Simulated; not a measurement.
## Geometry relaxation of Si$_{14}$H$_{4}$Cl (part 1 of 5)

Si$_{14}$H$_{4}$Cl (slab, 19 atoms in the cell), computed with DFT PBE, scalar-relativistic, plane waves, PAW, spin-polarised.

The structure derives from an entry of the Crystallography Open Database. The input holds or restrains some coordinates. Forces given for the steps count only the free coordinates. Figures and captions count atoms from 1; the log counts them from 0 in places.

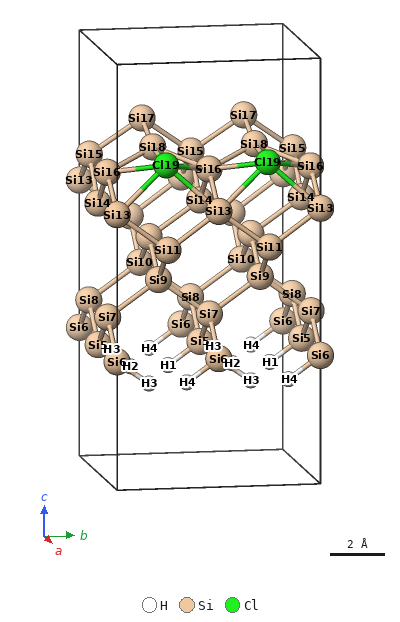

**Figure 1.** The starting structure (ball-and-stick view of the 1 × 2 repeat of the cell, with the vacuum cut short, seen slightly off an axis; atoms are numbered from 1 in the order of the input). An atom can appear more than once, as a periodic image.

### Results in brief

```csv
quantity,value
outcome,converged under the restraints of the input
electrons treated,67
free energy,−10043.2802 eV
"work function, top face",5.20 eV
"work function, bottom face",4.30 eV
Fermi energy,−0.680 eV
gap on the k-point mesh,none (metallic)
net moment of the cell,0.00 μB
integrated absolute moment,0.00 μB
final volume,842.62 Å³
work function (upper face),5.20 eV
"largest force (length of the vector) at the end, held atoms and coordinates included",0.436 eV/Å
hardware,"2 threads of Intel Xeon (Sapphire Rapids), 64 GiB of memory available, shared host"
wall time,29 min (CPU time 55 min)
peak memory,1.8 GiB
```

### Remarks

The electronic state found may not be the lowest one. Notes on the run: a screening estimate came out negative during mixing; some starting moments were not kept; the exchange-correlation potential is rough where the density is thin.

### Input file
```yaml
crystal:
  lattice:
    - [7.7352908998, 0.0, 0.0]
    - [0.0, 3.8676454499, 0.0]
    - [0.0, 0.0, 28.1648409745]
  atoms:
    - { symbol: H, position: [0.5, 0.6854455726, 0.3017947095] }
    - { symbol: H, position: [0.5, 0.3145544274, 0.3017947095] }
    - { symbol: H, position: [0.0, 0.3145544274, 0.3017947095] }
    - { symbol: H, position: [0.0, 0.6854455726, 0.3017947095] }
    - { symbol: Si, position: [0.5, 0.0, 0.3323408078] }
    - { symbol: Si, position: [0.0, 0.0, 0.3323408078] }
    - { symbol: Si, position: [0.75, 0.0, 0.3808913805] }
    - { symbol: Si, position: [0.25, 0.0, 0.3808913805] }
    - { symbol: Si, position: [0.75, 0.5, 0.4294419534] }
    - { symbol: Si, position: [0.25, 0.5, 0.4294419534] }
    - { symbol: Si, position: [-0.0004351449, 0.5, 0.4804246151] }
    - { symbol: Si, position: [0.5002414464, 0.5, 0.4755677087] }
    - { symbol: Si, position: [0.002902462, 0.0, 0.5307738639] }
    - { symbol: Si, position: [0.4910947239, 0.0, 0.5225073411] }
    - { symbol: Si, position: [0.2624717157, 0.0, 0.5777536624] }
    - { symbol: Si, position: [0.7380445718, 0.0, 0.575489656] }
    - { symbol: Si, position: [0.3117514028, 0.5, 0.6266210704] }
    - { symbol: Si, position: [0.5952550847, 0.5, 0.600956388] }
    - { symbol: Cl, position: [-0.0464967562, 0.5, 0.5925360209], spin: 1.0 }
basis:
  ecutwfc: 420
kpoints:
  mp_grid: { grid: [4, 7, 1] }
hamiltonian:
  xc: pbe
scf:
  occupations: { method: gaussian, width: 0.05 }
output:
  forces: true
  eigenvalues: true
  populations: true
  write_density: true
  write_potential: true
  elf: true
  volumetric_format: npy
magnetization:
  spin_polarized: true
relax:
  adjacent_minimum: "off"
  f_tol: 0.03
  max_steps: 70
  constraints: [{ sites: [0, 1, 2, 3, 4, 5, 6, 7, 8, 9] }]
efield:
  axis: 3
  dipole_correction: true
```

Launched with:
```bash
dft run input.yaml --threads 2 --pin off --max-ram 5120MiB --backend cpu --events-out ev --progress --plain --runs-dir out
```

### Output
```
Engine: dft, x86_64-unknown-linux-gnu
Pseudopotentials: kind: paw
Pseudopotential: H, paw, valence charge 1, recommended cutoff 420 eV (normal), H.paw
Pseudopotential: Si, paw, valence charge 4, recommended cutoff 420 eV (normal), Si.paw
Pseudopotential: Cl, paw, valence charge 7, recommended cutoff 420 eV (normal), Cl.paw
Functional definition: PBE
  parameter kappa = 0.804
  parameter beta = 0.06672455060314922
  exchange = pbe_x(kappa = kappa, mu = beta*pi^2/3)
  correlation = pbe_c(beta = beta)
Crystal: 19 atoms, lattice volume = 842.618 Å³
Basis set: ecut = 420 eV, 16503 PW (Γ), exchange–correlation on 108×54×384 points (8 copies of the dense FFT grid, shifted against one another)
Bands: 53, of which v1, the nominal top of the filled ones, is band 34 counted from 1 (33 counted from 0)
Symmetry: 2 space group operations
k-points: 12 of 28 (time reversal used)
Non-local potential: H, projectors of the file, l = 0: 2, l = 1: 1
Non-local potential: Si, projectors of the file, l = 0: 2, l = 1: 2, l = 2: 2
Non-local potential: Cl, projectors of the file, l = 0: 2, l = 1: 2, l = 2: 2
PAW form: soft (Blöchl's): semilocal exchange-correlation on the pseudo side does not see the compensation charge
PAW one-centre angular grid: H, 110 points (default); XC on 64 Gauss nodes
PAW one-centre angular grid: Si, 110 points (default); XC on 64 Gauss nodes
PAW one-centre angular grid: Cl, 110 points (default); XC on 64 Gauss nodes
Initial density: superposition of atomic densities (neutral atoms: chi_scale 0, normalization atom)
Starting moments: Σ|m| = 1 μB on 1 of 19 sites
Initial wavefunctions: pseudopotential atomic-orbital guess
Functional: x = pbe(κ = 0.804, μ = 0.2195149727645171), c = pbe(β = 0.06672455060314922)
SCF iter   1: F=—  HF=-10042.453961 eV  |F-HF|=—  |Δ(HF+E_count)|=         —  Δρ=1.75e-2 (↑1.73e-2 ↓1.75e-2)  dr2=1.08e1  dr2_m=1.88e-1  M=0.181 μB ∫|m|=0.249 μB  β_m=0.30  ethr=3.10e-3  p=0.000 e·Å  D=3.94e-8 V/Å  ΔV_dip=-0.00 eV  dr2_dipole=5.08e-1  V_vac-E_F(+/−)=6.72/6.72 eV  ⟨swp⟩=9.0  Hψ=7636  notcnv=0  defer=65
efield: sawtooth ramp at fractional position 0.9142 (placed from the atoms, in the widest stretch of the axis that holds none; the zero of the levels goes with the place), width 0.1000; the density the first Hamiltonian is built on has a dipole p = 0.000 e·Å; the dipole correction subtracts the counter field D = 3.94e-8 V/Å, which shifts the + side's vacuum level by -0.00 eV against the − side's; the planar-averaged density in the ramp window peaks in size at 6.2e-7 e/Å³
preconditioner: auto → LDOS  [metal: Δε(μ)=0.009 eV  Ē_g=8.438 eV  σ=0.050 eV  W_gap=0.10  n_scr=74 (ndim 8)  ℏωp=10.4 eV  f_vac=0.553  D(μ)=5.94/eV (n_scr^D=24)]
spin=Collinear: LDOS preconditioning applied to the charge; magnetization (m = ρ↑ − ρ↓) channel mixes plain (no charge-response kernel on spin).
SCF iter   2: F=—  HF=-10040.968425 eV  |F-HF|=—  |Δ(HF+E_count)|=    1.49e0  Δρ=1.16e-2 (↑1.16e-2 ↓1.16e-2)  dr2=5.04e0  dr2_m=1.11e-1  M=0.103 μB ∫|m|=0.180 μB  β_m=0.30  ethr=3.10e-3  p=-0.032 e·Å  D=-6.97e-3 V/Å  ΔV_dip=0.20 eV  dr2_dipole=2.90e-1  V_vac-E_F(+/−)=6.33/6.13 eV  ⟨swp⟩=2.6  Hψ=2129  notcnv=0  defer=241  κ⁻¹=1.0e0(r=1)
SCF iter   3: F=—  HF=-10039.947911 eV  |F-HF|=—  |Δ(HF+E_count)|=    1.02e0  Δρ=3.84e-3 (↑3.84e-3 ↓3.29e-3)  dr2=4.82e-1  dr2_m=6.36e-2  M=0.066 μB ∫|m|=0.142 μB  β_m=0.30  ethr=3.10e-3  p=-0.125 e·Å  D=-2.68e-2 V/Å  ΔV_dip=0.76 eV  dr2_dipole=4.73e-2  V_vac-E_F(+/−)=5.53/4.77 eV  ⟨swp⟩=2.8  Hψ=1903  notcnv=0  defer=241  κ⁻¹=1.2e-2(r=2)
SCF iter   4: F=—  HF=-10039.935518 eV  |F-HF|=—  |Δ(HF+E_count)|=   1.24e-2  Δρ=2.49e-3 (↑2.49e-3 ↓2.21e-3)  dr2=1.57e-1  dr2_m=3.58e-2  M=0.056 μB ∫|m|=0.117 μB  β_m=0.30  ethr=7.20e-4  p=-0.123 e·Å  D=-2.64e-2 V/Å  ΔV_dip=0.74 eV  dr2_dipole=3.71e-2  V_vac-E_F(+/−)=5.36/4.62 eV  ⟨swp⟩=2.1  Hψ=1593  notcnv=0  defer=298  κ⁻¹=1.1e-3(r=3)
SCF iter   5: F=—  HF=-10039.941523 eV  |F-HF|=—  |Δ(HF+E_count)|=   6.00e-3  Δρ=1.89e-3 (↑1.89e-3 ↓1.79e-3)  dr2=5.00e-2  dr2_m=2.01e-2  M=0.056 μB ∫|m|=0.102 μB  β_m=0.30  ethr=2.34e-4  p=-0.081 e·Å  D=-1.74e-2 V/Å  ΔV_dip=0.49 eV  dr2_dipole=5.97e-3  V_vac-E_F(+/−)=5.16/4.67 eV  ⟨swp⟩=2.3  Hψ=1306  notcnv=0  defer=302  κ⁻¹=8.4e-4(r=4)
SCF iter   6: F=—  HF=-10039.944018 eV  |F-HF|=—  |Δ(HF+E_count)|=   2.49e-3  Δρ=1.27e-3 (↑1.25e-3 ↓1.27e-3)  dr2=1.81e-2  dr2_m=1.13e-2  M=0.052 μB ∫|m|=0.088 μB  β_m=0.30  ethr=7.46e-5  p=-0.049 e·Å  D=-1.05e-2 V/Å  ΔV_dip=0.29 eV  dr2_dipole=2.15e-3  V_vac-E_F(+/−)=5.13/4.83 eV  ⟨swp⟩=2.0  Hψ=1656  notcnv=0  defer=302  κ⁻¹=3.9e-4(r=5)
SCF iter   7: F=—  HF=-10039.946213 eV  |F-HF|=—  |Δ(HF+E_count)|=   2.20e-3  Δρ=9.61e-4 (↑9.13e-4 ↓9.61e-4)  dr2=4.49e-3  dr2_m=6.39e-3  M=0.052 μB ∫|m|=0.080 μB  β_m=0.43  ethr=2.71e-5  p=-0.036 e·Å  D=-7.74e-3 V/Å  ΔV_dip=0.22 eV  dr2_dipole=3.28e-4  V_vac-E_F(+/−)=5.05/4.83 eV  ⟨swp⟩=1.7  Hψ=1288  notcnv=0  defer=302
Mixer restart at iter 7: flushing history
spin-set hold released at iteration 7 (site moments contracting): the magnetisation degrees of freedom join the quasi-Newton model from the next iteration; the mixer history was flushed
SCF iter   8: F=—  HF=-10039.949404 eV  |F-HF|=—  |Δ(HF+E_count)|=   3.19e-3  Δρ=6.38e-4 (↑5.95e-4 ↓6.38e-4)  dr2=3.40e-3  dr2_m=2.69e-3  M=0.052 μB ∫|m|=0.073 μB  β_m=0.59  ethr=6.70e-6  p=-0.036 e·Å  D=-7.74e-3 V/Å  ΔV_dip=0.22 eV  dr2_dipole=2.96e-4  V_vac-E_F(+/−)=5.05/4.83 eV  ⟨swp⟩=1.6  Hψ=1010  notcnv=0  defer=302
density mixer auto → msr1: a metal under ldos (density of states about μ 0.57 of a free-electron gas's, 74 screened modes)
SCF iter   9: F=—  HF=-10039.951672 eV  |F-HF|=—  |Δ(HF+E_count)|=   2.27e-3  Δρ=1.36e-4 (↑8.75e-5 ↓1.36e-4)  dr2=1.40e-3  dr2_m=3.61e-5  M=0.068 μB ∫|m|=0.073 μB  β_m=0.80  ethr=5.08e-6  p=-0.037 e·Å  D=-7.87e-3 V/Å  ΔV_dip=0.22 eV  dr2_dipole=2.14e-4  V_vac-E_F(+/−)=5.04/4.82 eV  ⟨swp⟩=2.0  Hψ=1774  notcnv=0  defer=302
SCF iter  10: F=—  HF=-10039.951916 eV  |F-HF|=—  |Δ(HF+E_count)|=   2.44e-4  Δρ=1.32e-4 (↑9.39e-5 ↓1.32e-4)  dr2=1.01e-3  dr2_m=6.85e-5  M=0.107 μB ∫|m|=0.114 μB  β_m=0.72  ethr=2.09e-6  p=-0.033 e·Å  D=-7.12e-3 V/Å  ΔV_dip=0.20 eV  dr2_dipole=5.01e-5  V_vac-E_F(+/−)=5.04/4.83 eV  ⟨swp⟩=2.3  Hψ=1481  notcnv=0  defer=302
SCF iter  11: F=—  HF=-10039.952419 eV  |F-HF|=—  |Δ(HF+E_count)|=   5.04e-4  Δρ=1.34e-4 (↑1.31e-4 ↓1.34e-4)  dr2=1.49e-4  dr2_m=1.30e-4  M=0.166 μB ∫|m|=0.176 μB  β_m=0.86  ethr=1.50e-6  p=-0.034 e·Å  D=-7.21e-3 V/Å  ΔV_dip=0.20 eV  dr2_dipole=2.82e-5  V_vac-E_F(+/−)=5.03/4.83 eV  ⟨swp⟩=2.2  Hψ=1545  notcnv=0  defer=302
SCF iter  12: F=—  HF=-10039.953290 eV  |F-HF|=—  |Δ(HF+E_count)|=   8.70e-4  Δρ=1.51e-4 (↑1.51e-4 ↓1.37e-4)  dr2=7.06e-5  dr2_m=1.56e-4  M=0.222 μB ∫|m|=0.238 μB  β_m=0.93  ethr=2.22e-7  p=-0.033 e·Å  D=-7.07e-3 V/Å  ΔV_dip=0.20 eV  dr2_dipole=1.78e-6  V_vac-E_F(+/−)=5.03/4.83 eV  ⟨swp⟩=3.0  Hψ=1824  notcnv=0  defer=302
SCF iter  13: F=—  HF=-10039.954090 eV  |F-HF|=—  |Δ(HF+E_count)|=   8.00e-4  Δρ=1.37e-4 (↑1.37e-4 ↓1.21e-4)  dr2=6.43e-5  dr2_m=1.26e-4  M=0.264 μB ∫|m|=0.285 μB  β_m=0.96  ethr=1.05e-7  p=-0.032 e·Å  D=-6.85e-3 V/Å  ΔV_dip=0.19 eV  dr2_dipole=5.60e-9  V_vac-E_F(+/−)=5.04/4.84 eV  ⟨swp⟩=3.2  Hψ=2284  notcnv=0  defer=302
SCF iter  14: F=—  HF=-10039.954925 eV  |F-HF|=—  |Δ(HF+E_count)|=   8.35e-4  Δρ=9.38e-5 (↑9.38e-5 ↓8.04e-5)  dr2=7.31e-5  dr2_m=5.44e-5  M=0.309 μB ∫|m|=0.338 μB  β_m=0.30  ethr=9.60e-8  p=-0.033 e·Å  D=-7.07e-3 V/Å  ΔV_dip=0.20 eV  dr2_dipole=8.92e-6  V_vac-E_F(+/−)=5.04/4.84 eV  ⟨swp⟩=3.3  Hψ=2424  notcnv=0  defer=302
SCF iter  15: F=—  HF=-10039.955297 eV  |F-HF|=—  |Δ(HF+E_count)|=   3.72e-4  Δρ=5.02e-5 (↑4.57e-5 ↓5.02e-5)  dr2=6.34e-5  dr2_m=1.41e-5  M=0.343 μB ∫|m|=0.377 μB  β_m=0.82  ethr=9.60e-8  p=-0.033 e·Å  D=-7.00e-3 V/Å  ΔV_dip=0.20 eV  dr2_dipole=8.58e-6  V_vac-E_F(+/−)=5.05/4.85 eV  ⟨swp⟩=3.2  Hψ=2430  notcnv=0  defer=301
SCF iter  16: F=—  HF=-10039.955278 eV  |F-HF|=—  |Δ(HF+E_count)|=   1.86e-5  Δρ=8.10e-5 (↑4.13e-5 ↓8.10e-5)  dr2=1.40e-4  dr2_m=2.31e-5  M=0.395 μB ∫|m|=0.435 μB  β_m=0.91  ethr=9.47e-8  p=-0.032 e·Å  D=-6.90e-3 V/Å  ΔV_dip=0.19 eV  dr2_dipole=2.62e-5  V_vac-E_F(+/−)=5.05/4.86 eV  ⟨swp⟩=3.5  Hψ=2553  notcnv=0  defer=301
SCF iter  17: F=—  HF=-10039.955148 eV  |F-HF|=—  |Δ(HF+E_count)|=   1.31e-4  Δρ=7.95e-5 (↑6.14e-5 ↓7.95e-5)  dr2=8.23e-5  dr2_m=3.50e-5  M=0.411 μB ∫|m|=0.453 μB  β_m=0.96  ethr=9.47e-8  p=-0.032 e·Å  D=-6.78e-3 V/Å  ΔV_dip=0.19 eV  dr2_dipole=1.51e-5  V_vac-E_F(+/−)=5.05/4.86 eV  ⟨swp⟩=2.8  Hψ=1856  notcnv=0  defer=301
SCF iter  18: F=—  HF=-10039.955398 eV  |F-HF|=—  |Δ(HF+E_count)|=   2.51e-4  Δρ=3.22e-5 (↑2.19e-5 ↓3.22e-5)  dr2=9.85e-5  dr2_m=1.86e-6  M=0.373 μB ∫|m|=0.410 μB  β_m=0.90  ethr=9.47e-8  p=-0.031 e·Å  D=-6.64e-3 V/Å  ΔV_dip=0.19 eV  dr2_dipole=2.23e-5  V_vac-E_F(+/−)=5.05/4.86 eV  ⟨swp⟩=3.3  Hψ=2346  notcnv=0  defer=301
SCF iter  19: F=—  HF=-10039.955377 eV  |F-HF|=—  |Δ(HF+E_count)|=   2.14e-5  Δρ=3.81e-5 (↑2.89e-5 ↓3.81e-5)  dr2=8.89e-5  dr2_m=4.84e-6  M=0.356 μB ∫|m|=0.392 μB  β_m=0.86  ethr=9.47e-8  p=-0.031 e·Å  D=-6.69e-3 V/Å  ΔV_dip=0.19 eV  dr2_dipole=2.63e-5  V_vac-E_F(+/−)=5.05/4.86 eV  ⟨swp⟩=2.7  Hψ=1862  notcnv=0  defer=301
SCF iter  20: F=—  HF=-10039.955393 eV  |F-HF|=—  |Δ(HF+E_count)|=   1.57e-5  Δρ=1.93e-5 (↑1.44e-5 ↓1.93e-5)  dr2=2.97e-5  dr2_m=8.83e-7  M=0.364 μB ∫|m|=0.401 μB  β_m=0.67  ethr=9.47e-8  p=-0.032 e·Å  D=-6.81e-3 V/Å  ΔV_dip=0.19 eV  dr2_dipole=4.94e-6  V_vac-E_F(+/−)=5.05/4.86 eV  ⟨swp⟩=2.0  Hψ=1607  notcnv=0  defer=301
SCF iter  21: F=—  HF=-10039.955393 eV  |F-HF|=—  |Δ(HF+E_count)|=   5.87e-9  Δρ=8.73e-6 (↑6.39e-6 ↓8.73e-6)  dr2=5.45e-6  dr2_m=1.85e-7  M=0.366 μB ∫|m|=0.404 μB  β_m=0.58  ethr=3.36e-8  p=-0.032 e·Å  D=-6.81e-3 V/Å  ΔV_dip=0.19 eV  dr2_dipole=1.51e-6  V_vac-E_F(+/−)=5.05/4.86 eV  ⟨swp⟩=29.1  Hψ=14763  notcnv=0
SCF iter  22: F=-10039.955393 eV  HF=-10039.955393 eV  |F-HF|=3.75e-8  |Δ(HF+E_count)|=   8.55e-8  Δρ=1.44e-6 (↑1.22e-6 ↓1.44e-6)  dr2=2.81e-8  dr2_m=1.17e-8  M=0.367 μB ∫|m|=0.405 μB  ethr=8.14e-9  p=-0.032 e·Å  D=-6.86e-3 V/Å  ΔV_dip=0.19 eV  dr2_dipole=2.12e-9  V_vac-E_F(+/−)=5.05/4.86 eV  ⟨swp⟩=14.5  Hψ=10070  notcnv=0
SCF 1 converged in 22 iterations: F = -10039.955393 eV  dr2 = 2.81e-8
  greatest PAW one-centre occupation: 0.921 electrons in one spin orbital (limit 2), on the Cl atom at site 18 (counted from 0), in its partial waves of l = 0
relax step   1: F+E_penalty+E_count = -10039.95539256 eV  Δ(F+E_penalty+E_count) = +0.000e0 eV  max|allowed force component| = 2.204e0 eV/Å  Δτ_max = 0.0000 Å  (22 SCF iters, dr2 threshold 2.25e-5 eV, accepted)
Initial density: handed on by an earlier stage of this run
Starting moments: Σ|m| = 1 μB on 1 of 19 sites; this step starts from the density that it was given
Initial wavefunctions: those handed on with the density
iter 1 solved again at ethr=9.81e-5 eV; its pass at ethr=3.10e-3 eV (dr2=6.57e-2 eV) is discarded
```
